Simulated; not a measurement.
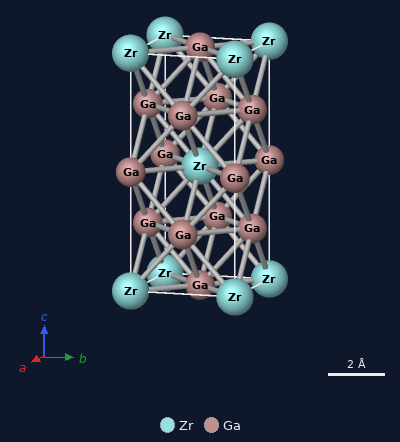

Fig. 1: The structure as given in the input (ball-and-stick view of the cell 2 times as large as that of the calculation, set on its symmetry axes, seen slightly off an axis). Near neighbours in the crystal (not all of them lie inside the picture): Zr has 12 Ga at 2.81 to 2.95 Å; Ga has 8 Ga at 2.81 to 2.95 Å and 4 Zr at 2.81 to 2.95 Å.

## ZrGa3: geometry relaxation (part 1 of 2)

The run: geometry relaxation of ZrGa3 (I4/mmm, 4 atoms in the cell). Method and program: DFT, PBEsol, PAW with the program's default frozen-core files, scalar-relativistic, no spin polarisation.

The structure derives from an entry of the Crystallography Open Database. It belongs to a series of runs on one base structure; here: cell and atoms relaxed, PAW files.

Input file
```yaml
crystal:
  lattice:
    - [-1.9855, 1.9855, 4.3645]
    - [1.9855, -1.9855, 4.3645]
    - [1.9855, 1.9855, -4.3645]
  atoms:
    - { symbol: Zr, position: [0.0, 0.0, 0.0] }
    - { symbol: Ga, position: [0.5, 0.5, 0.0] }
    - { symbol: Ga, position: [0.75, 0.25, 0.5] }
    - { symbol: Ga, position: [0.25, 0.75, 0.5] }
kpoints:
  mp_grid: { grid: [13, 13, 13] }
scf:
  occupations: { method: fermi_dirac, width: 0.05 }
hamiltonian:
  xc: pbesol
  pseudopotentials: { kind: paw }
output:
  forces: true
  stress: true
  write_density: true
  write_potential: true
  elf: true
  volumetric_format: npy
relax:
  f_tol: 0.005
  max_steps: 50
  cell: {}
```

Machine: 1 thread of Intel Xeon @ 2.50GHz (Skylake/Cascade Lake), 32 GiB of memory available, shared host.

Launched with:
```bash
dft run input.yaml --threads 1 --pin off --max-ram 3072MiB --backend cpu --events-out ev --progress --plain --runs-dir out
```

Log
```
Engine: dft, x86_64-unknown-linux-gnu
Pseudopotentials: kind: paw
Pseudopotential: Zr, paw, valence charge 12, recommended cutoff 420 eV (normal), Zr.paw
Pseudopotential: Ga, paw, valence charge 13, recommended cutoff 420 eV (normal), Ga.paw
Functional definition: PBEsol
  exchange = pbesol_x
  correlation = pbesol_c
Crystal: 4 atoms, lattice volume = 68.823 Å³
Basis set: ecut = 420 eV, 1363 PW (Γ), exchange–correlation on 72×72×72 points (8 copies of the dense FFT grid, shifted against one another)
Bands: 31, of which v1, the nominal top of the filled ones, is band 26 counted from 1 (25 counted from 0)
Symmetry: 16 space group operations
Space group: I4/mmm (ITA 139), of the structure as read, at distance tolerance 4.1e-5 Å
k-points: 196 of 2197
Non-local potential: Zr, projectors of the file, l = 0: 3, l = 1: 2, l = 2: 2, l = 3: 2
Non-local potential: Ga, projectors of the file, l = 0: 2, l = 1: 2, l = 2: 3, l = 3: 1
PAW form: soft (Blöchl's): semilocal exchange-correlation on the pseudo side does not see the compensation charge
PAW frozen core: Zr, regenerated for the run's functional, and the local potential with it (the file was generated under x = pbe(κ = 0.804, μ = 0.2195149727645171), c = pbe(β = 0.06672455060314922))
PAW frozen core: Ga, regenerated for the run's functional, and the local potential with it (the file was generated under x = pbe(κ = 0.804, μ = 0.2195149727645171), c = pbe(β = 0.06672455060314922))
PAW one-centre angular grid: Zr, 590 points (default); XC on 64 Gauss nodes
PAW one-centre angular grid: Ga, 590 points (default); XC on 64 Gauss nodes
Initial density: superposition of atomic densities (neutral atoms: chi_scale 0, normalization atom), corrected by the library's trained network
Initial wavefunctions: pseudopotential atomic-orbital guess
Functional: x = pbesol(κ = 0.804, μ = 0.12345679012345678), c = pbesol(β = 0.046)
SCF iter   1: F=—  HF=-15360.311716 eV  |F-HF|=—  |Δ(HF+E_count)|=         —  Δρ=3.62e-3  dr2=8.20e-3  ethr=1.77e-3  ⟨swp⟩=5.8  Hψ=25611  notcnv=0
preconditioner: auto → Kerker (q_TF=auto, 2.595 Å⁻¹)  [metal: Δε(μ)=0.023 eV  Ē_g=15.946 eV  σ=0.050 eV  W_gap=0.12  n_scr=14 (ndim 8)  ℏωp=31.3 eV  f_vac=0.000  D(μ)=1.13/eV (n_scr^D=2)]
SCF iter   2: F=—  HF=-15360.309474 eV  |F-HF|=—  |Δ(HF+E_count)|=   2.24e-3  Δρ=1.74e-3  dr2=2.25e-3  ethr=1.61e-5  ⟨swp⟩=2.0  Hψ=11100  notcnv=0  defer=2
SCF iter   3: F=—  HF=-15360.309021 eV  |F-HF|=—  |Δ(HF+E_count)|=   4.52e-4  Δρ=8.72e-4  dr2=6.25e-4  ethr=4.41e-6  ⟨swp⟩=3.0  Hψ=11072  notcnv=0  defer=2
SCF iter   4: F=—  HF=-15360.308853 eV  |F-HF|=—  |Δ(HF+E_count)|=   1.68e-4  Δρ=3.05e-4  dr2=1.25e-4  ethr=1.23e-6  ⟨swp⟩=2.1  Hψ=9804  notcnv=0  defer=2
SCF iter   5: F=—  HF=-15360.308820 eV  |F-HF|=—  |Δ(HF+E_count)|=   3.37e-5  Δρ=4.64e-5  dr2=1.62e-6  ethr=2.46e-7  ⟨swp⟩=2.0  Hψ=7216  notcnv=0  defer=2
SCF iter   6: F=—  HF=-15360.308818 eV  |F-HF|=—  |Δ(HF+E_count)|=   1.79e-6  Δρ=1.39e-5  dr2=1.10e-7  ethr=3.17e-9  ⟨swp⟩=2.0  Hψ=10463  notcnv=0  defer=3
SCF iter   7: F=-15360.308818 eV  HF=-15360.308818 eV  |F-HF|=1.10e-7  |Δ(HF+E_count)|=   8.48e-9  Δρ=7.94e-6  dr2=3.53e-8  ethr=1.96e-10  ⟨swp⟩=7.8  Hψ=38301  notcnv=0
SCF 1 converged in 7 iterations: F = -15360.308818 eV  dr2 = 3.53e-8
  greatest PAW one-centre occupation: 0.996 electrons in one spin orbital (limit 2), on the Zr atom at site 0 (counted from 0), in its partial waves of l = 0
relax step   1: F+E_penalty+E_count = -15360.30881784 eV  Δ(F+E_penalty+E_count) = +0.000e0 eV  max|allowed force component| = 1.648e-17 eV/Å  Δτ_max = 0.0000 Å  P = -2.332 GPa  Ω = 68.823 Å³  (7 SCF iters, dr2 threshold 1.00e-7 eV, accepted)
Crystal: 4 atoms, lattice volume = 66.657 Å³
Basis set: ecut = 420 eV, 1291 PW (Γ), exchange–correlation on 72×72×72 points (8 copies of the dense FFT grid, shifted against one another)
Initial density: handed on by an earlier stage of this run
Initial wavefunctions: those handed on with the density
iter 1 solved again at ethr=1.87e-4 eV; its pass at ethr=3.10e-3 eV (dr2=9.55e-2 eV) is discarded
SCF iter   1: F=—  HF=-15360.410148 eV  |F-HF|=—  |Δ(HF+E_count)|=         —  Δρ=7.51e-3  dr2=9.77e-2  ethr=1.87e-4  ⟨swp⟩=1.4  Hψ=32065  notcnv=0
preconditioner: auto → Kerker (q_TF=auto, 2.609 Å⁻¹)  [metal: Δε(μ)=0.037 eV  Ē_g=16.088 eV  σ=0.050 eV  W_gap=0.18  n_scr=14 (ndim 8)  ℏωp=31.8 eV  f_vac=0.000  D(μ)=1.11/eV (n_scr^D=2)]
SCF iter   2: F=—  HF=-15360.394191 eV  |F-HF|=—  |Δ(HF+E_count)|=   1.60e-2  Δρ=4.43e-3  dr2=3.53e-2  ethr=1.87e-4  ⟨swp⟩=2.1  Hψ=7230  notcnv=0
SCF iter   3: F=—  HF=-15360.386830 eV  |F-HF|=—  |Δ(HF+E_count)|=   7.36e-3  Δρ=2.13e-3  dr2=3.38e-3  ethr=6.91e-5  ⟨swp⟩=2.0  Hψ=11367  notcnv=0
SCF iter   4: F=—  HF=-15360.384161 eV  |F-HF|=—  |Δ(HF+E_count)|=   2.67e-3  Δρ=6.74e-4  dr2=4.28e-4  ethr=6.63e-6  ⟨swp⟩=2.0  Hψ=10546  notcnv=0
SCF iter   5: F=—  HF=-15360.384058 eV  |F-HF|=—  |Δ(HF+E_count)|=   1.04e-4  Δρ=2.15e-4  dr2=3.22e-5  ethr=8.40e-7  ⟨swp⟩=2.0  Hψ=10872  notcnv=0
SCF iter   6: F=—  HF=-15360.384050 eV  |F-HF|=—  |Δ(HF+E_count)|=   7.62e-6  Δρ=6.09e-5  dr2=1.68e-6  ethr=6.32e-8  ⟨swp⟩=2.0  Hψ=10637  notcnv=0
SCF iter   7: F=-15360.384050 eV  HF=-15360.384050 eV  |F-HF|=2.80e-7  |Δ(HF+E_count)|=   3.35e-7  Δρ=1.27e-5  dr2=1.25e-7  ethr=7.84e-10  ⟨swp⟩=9.7  Hψ=54889  notcnv=0
SCF 2 converged in 7 iterations: F = -15360.384050 eV  dr2 = 1.25e-7
relax step   2: F+E_penalty+E_count = -15360.38404966 eV  Δ(F+E_penalty+E_count) = -7.523e-2 eV  max|allowed force component| = 1.995e-17 eV/Å  Δτ_max = 0.0000 Å  P = +1.559 GPa  Ω = 66.657 Å³  energy of the carried Pulay correction = +5.901e-4 eV  (7 SCF iters, dr2 threshold 4.00e-7 eV, accepted)
Crystal: 4 atoms, lattice volume = 67.718 Å³
Basis set: ecut = 420 eV, 1331 PW (Γ), exchange–correlation on 72×72×72 points (8 copies of the dense FFT grid, shifted against one another)
iter 1 solved again at ethr=2.40e-5 eV; its pass at ethr=3.10e-3 eV (dr2=1.22e-2 eV) is discarded
SCF iter   1: F=—  HF=-15360.406799 eV  |F-HF|=—  |Δ(HF+E_count)|=         —  Δρ=2.67e-3  dr2=1.22e-2  ethr=2.40e-5  ⟨swp⟩=1.4  Hψ=30984  notcnv=0
preconditioner: auto → Kerker (q_TF=auto, 2.602 Å⁻¹)  [metal: Δε(μ)=0.007 eV  Ē_g=16.123 eV  σ=0.050 eV  W_gap=0.04  n_scr=14 (ndim 8)  ℏωp=31.6 eV  f_vac=0.000  D(μ)=1.14/eV (n_scr^D=2)]
SCF iter   2: F=—  HF=-15360.404771 eV  |F-HF|=—  |Δ(HF+E_count)|=   2.03e-3  Δρ=1.55e-3  dr2=4.36e-3  ethr=2.40e-5  ⟨swp⟩=1.3  Hψ=6134  notcnv=0
SCF iter   3: F=—  HF=-15360.403889 eV  |F-HF|=—  |Δ(HF+E_count)|=   8.82e-4  Δρ=8.09e-4  dr2=4.98e-4  ethr=8.55e-6  ⟨swp⟩=2.0  Hψ=10275  notcnv=0
SCF iter   4: F=—  HF=-15360.403495 eV  |F-HF|=—  |Δ(HF+E_count)|=   3.94e-4  Δρ=2.45e-4  dr2=5.84e-5  ethr=9.77e-7  ⟨swp⟩=2.0  Hψ=10285  notcnv=0
SCF iter   5: F=—  HF=-15360.403477 eV  |F-HF|=—  |Δ(HF+E_count)|=   1.73e-5  Δρ=7.80e-5  dr2=4.61e-6  ethr=1.14e-7  ⟨swp⟩=2.0  Hψ=10867  notcnv=0
SCF iter   6: F=-15360.403476 eV  HF=-15360.403476 eV  |F-HF|=1.24e-7  |Δ(HF+E_count)|=   1.45e-6  Δρ=2.23e-5  dr2=2.62e-7  ethr=7.84e-10  ⟨swp⟩=7.5  Hψ=47876  notcnv=0
SCF 3 converged in 6 iterations: F = -15360.403476 eV  dr2 = 2.62e-7
relax step   3: F+E_penalty+E_count = -15360.40347579 eV  Δ(F+E_penalty+E_count) = -1.943e-2 eV  max|allowed force component| = 1.821e-17 eV/Å  Δτ_max = 0.0000 Å  P = -0.549 GPa  Ω = 67.718 Å³  energy of the carried Pulay correction = +2.972e-4 eV  (6 SCF iters, dr2 threshold 4.00e-7 eV, accepted)
Crystal: 4 atoms, lattice volume = 67.343 Å³
iter 1 solved again at ethr=8.72e-7 eV; its pass at ethr=3.10e-3 eV (dr2=4.45e-4 eV) is discarded
SCF iter   1: F=—  HF=-15360.404366 eV  |F-HF|=—  |Δ(HF+E_count)|=         —  Δρ=4.82e-4  dr2=4.63e-4  ethr=8.72e-7  ⟨swp⟩=2.0  Hψ=28493  notcnv=0
preconditioner: auto → Kerker (q_TF=auto, 2.605 Å⁻¹)  [metal: Δε(μ)=0.005 eV  Ē_g=16.101 eV  σ=0.050 eV  W_gap=0.03  n_scr=14 (ndim 8)  ℏωp=31.7 eV  f_vac=0.000  D(μ)=1.16/eV (n_scr^D=2)]
SCF iter   2: F=—  HF=-15360.404281 eV  |F-HF|=—  |Δ(HF+E_count)|=   8.44e-5  Δρ=2.51e-4  dr2=1.30e-4  ethr=8.72e-7  ⟨swp⟩=1.9  Hψ=6406  notcnv=0
SCF iter   3: F=—  HF=-15360.404249 eV  |F-HF|=—  |Δ(HF+E_count)|=   3.25e-5  Δρ=9.64e-5  dr2=9.36e-6  ethr=2.55e-7  ⟨swp⟩=3.0  Hψ=10406  notcnv=0
SCF iter   4: F=—  HF=-15360.404245 eV  |F-HF|=—  |Δ(HF+E_count)|=   4.10e-6  Δρ=4.28e-5  dr2=1.59e-6  ethr=1.83e-8  ⟨swp⟩=2.0  Hψ=10280  notcnv=0
SCF iter   5: F=-15360.404244 eV  HF=-15360.404244 eV  |F-HF|=2.33e-7  |Δ(HF+E_count)|=   3.39e-7  Δρ=1.13e-5  dr2=2.28e-7  ethr=7.84e-10  ⟨swp⟩=9.0  Hψ=51730  notcnv=0
SCF 4 converged in 5 iterations: F = -15360.404244 eV  dr2 = 2.28e-7
relax step   4: F+E_penalty+E_count = -15360.40424395 eV  Δ(F+E_penalty+E_count) = -7.682e-4 eV  max|allowed force component| = 2.862e-17 eV/Å  Δτ_max = 0.0000 Å  P = +0.073 GPa  Ω = 67.343 Å³  energy of the carried Pulay correction = +4.011e-4 eV  (5 SCF iters, dr2 threshold 4.00e-7 eV, accepted)
Crystal: 4 atoms, lattice volume = 67.389 Å³
iter 1 solved again at ethr=6.76e-9 eV; its pass at ethr=3.10e-3 eV (dr2=3.45e-6 eV) is discarded
SCF iter   1: F=—  HF=-15360.404246 eV  |F-HF|=—  |Δ(HF+E_count)|=         —  Δρ=5.14e-5  dr2=3.62e-6  ethr=6.76e-9  ⟨swp⟩=2.5  Hψ=30919  notcnv=0
preconditioner: auto → Kerker (q_TF=auto, 2.604 Å⁻¹)  [metal: Δε(μ)=0.001 eV  Ē_g=16.111 eV  σ=0.050 eV  W_gap=0.01  n_scr=14 (ndim 8)  ℏωp=31.7 eV  f_vac=0.000  D(μ)=1.16/eV (n_scr^D=2)]
SCF iter   2: F=—  HF=-15360.404246 eV  |F-HF|=—  |Δ(HF+E_count)|=   3.54e-7  Δρ=2.85e-5  dr2=1.02e-6  ethr=6.76e-9  ⟨swp⟩=2.0  Hψ=6410  notcnv=0
SCF iter   3: F=—  HF=-15360.404245 eV  |F-HF|=—  |Δ(HF+E_count)|=   3.27e-7  Δρ=8.62e-6  dr2=6.03e-8  ethr=2.01e-9  ⟨swp⟩=2.0  Hψ=9860  notcnv=0
SCF iter   4: F=-15360.404245 eV  HF=-15360.404245 eV  |F-HF|=8.21e-9  |Δ(HF+E_count)|=   3.08e-8  Δρ=4.43e-6  dr2=1.19e-8  ethr=6.33e-11  ⟨swp⟩=8.0  Hψ=40982  notcnv=0
SCF 5 converged in 4 iterations: F = -15360.404245 eV  dr2 = 1.19e-8
relax step   5: F+E_penalty+E_count = -15360.40424544 eV  Δ(F+E_penalty+E_count) = -1.493e-6 eV  max|allowed force component| = 2.776e-17 eV/Å  Δτ_max = 0.0000 Å  P = +0.001 GPa  Ω = 67.389 Å³  energy of the carried Pulay correction = +3.883e-4 eV  (4 SCF iters, dr2 threshold 3.23e-8 eV, accepted)
Initial wavefunctions: pseudopotential atomic-orbital guess (no wavefunctions were taken with the density)
iter 1 solved again at ethr=6.69e-9 eV; its pass at ethr=3.10e-3 eV (dr2=3.41e-6 eV) is discarded
SCF iter   1: F=—  HF=-15360.403892 eV  |F-HF|=—  |Δ(HF+E_count)|=         —  Δρ=3.89e-4  dr2=2.44e-6  ethr=6.69e-9  ⟨swp⟩=3.1  Hψ=41520  notcnv=0
preconditioner: auto → Kerker (q_TF=auto, 2.604 Å⁻¹)  [metal: Δε(μ)=0.001 eV  Ē_g=16.110 eV  σ=0.050 eV  W_gap=0.01  n_scr=14 (ndim 8)  ℏωp=31.7 eV  f_vac=0.000  D(μ)=1.16/eV (n_scr^D=2)]
SCF iter   2: F=—  HF=-15360.403906 eV  |F-HF|=—  |Δ(HF+E_count)|=   1.40e-5  Δρ=2.00e-4  dr2=9.15e-7  ethr=4.79e-9  ⟨swp⟩=2.0  Hψ=8677  notcnv=0
SCF iter   3: F=—  HF=-15360.403911 eV  |F-HF|=—  |Δ(HF+E_count)|=   4.84e-6  Δρ=2.78e-5  dr2=1.96e-8  ethr=1.79e-9  ⟨swp⟩=2.0  Hψ=9040  notcnv=0
SCF iter   4: F=—  HF=-15360.403911 eV  |F-HF|=—  |Δ(HF+E_count)|=   4.97e-9  Δρ=5.63e-6  dr2=4.17e-9  ethr=3.85e-11  ⟨swp⟩=2.0  Hψ=10288  notcnv=0
SCF iter   5: F=—  HF=-15360.403911 eV  |F-HF|=—  |Δ(HF+E_count)|=   4.09e-9  Δρ=7.61e-7  dr2=1.49e-10  ethr=8.17e-12  ⟨swp⟩=2.0  Hψ=9745  notcnv=0
SCF iter   6: F=-15360.403911 eV  HF=-15360.403911 eV  |F-HF|=3.46e-11  |Δ(HF+E_count)|=  1.87e-10  Δρ=1.88e-7  dr2=1.34e-11  ethr=1.00e-12  ⟨swp⟩=5.6  Hψ=28014  notcnv=0
SCF 6 converged in 6 iterations: F = -15360.403911 eV  dr2 = 1.34e-11
relax step   6: F+E_penalty+E_count = -15360.40391113 eV  Δ(F+E_penalty+E_count) = +3.343e-4 eV  max|allowed force component| = 2.082e-17 eV/Å  Δτ_max = 0.0000 Å  P = +0.000 GPa  Ω = 67.389 Å³  stress off target by 6.46e-3 GPa  SCF on the basis re-selected at this cell (its energy is not comparable with the rows above)  (6 SCF iters)
```

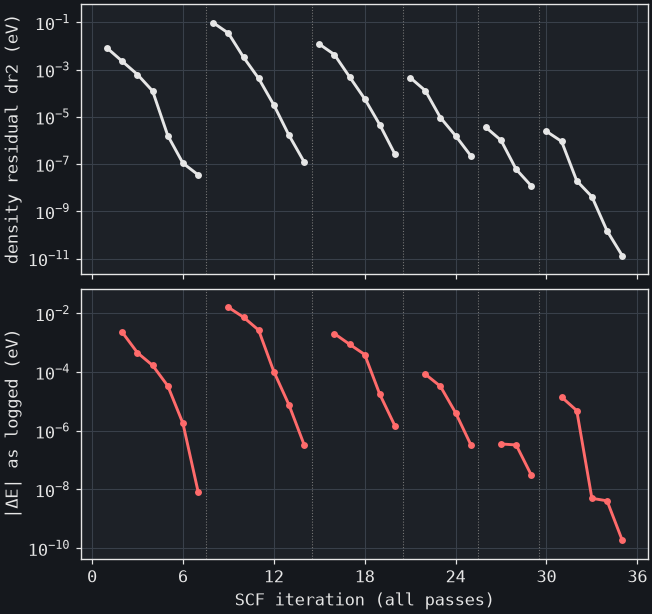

Fig. 2: Convergence of the self-consistent field: density residual dr2 and size of the energy change against the SCF iteration. The dotted lines part the SCF passes of the relaxation: geometry steps, rejected trials and re-solves on a re-selected basis. The 6 passes take 4 to 7 iterations each, 35 in all.

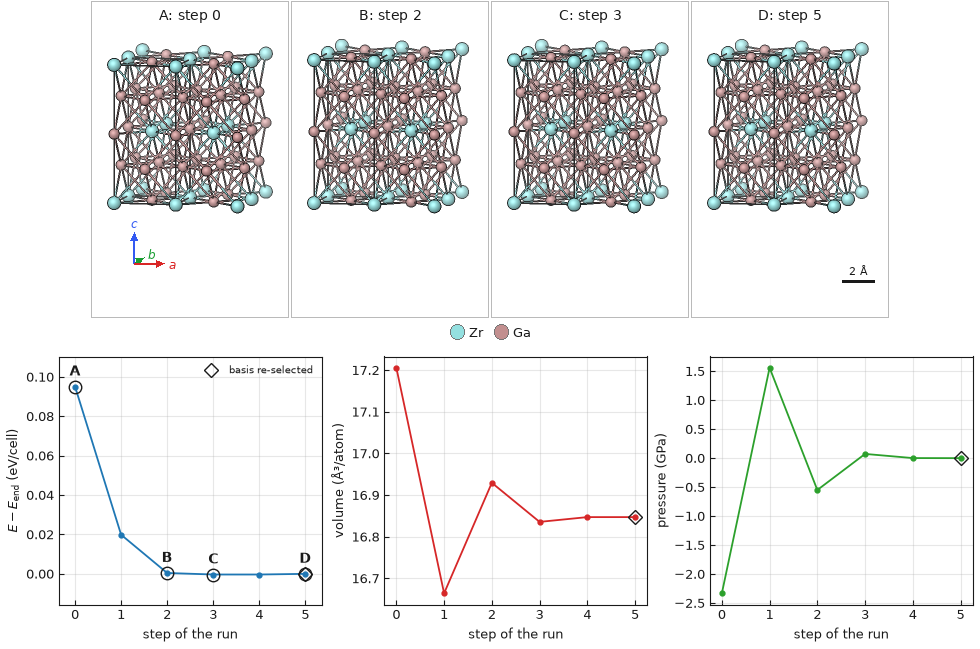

Fig. 3: Frames of the relaxation (ball-and-stick view of the cell 2 times as large as that of the calculation, set on its symmetry axes, repeated 2 × 2 × 1, seen slightly off an axis) above the curves, on which the letters mark them (the first geometry is step 0 here and step 1 in the log).

Run time: the run behind this (4 atoms in its input) took 3.5 min on one thread of Intel Xeon Platinum 8259CL (Skylake/Cascade Lake). The machine was shared, and the program was a development build.
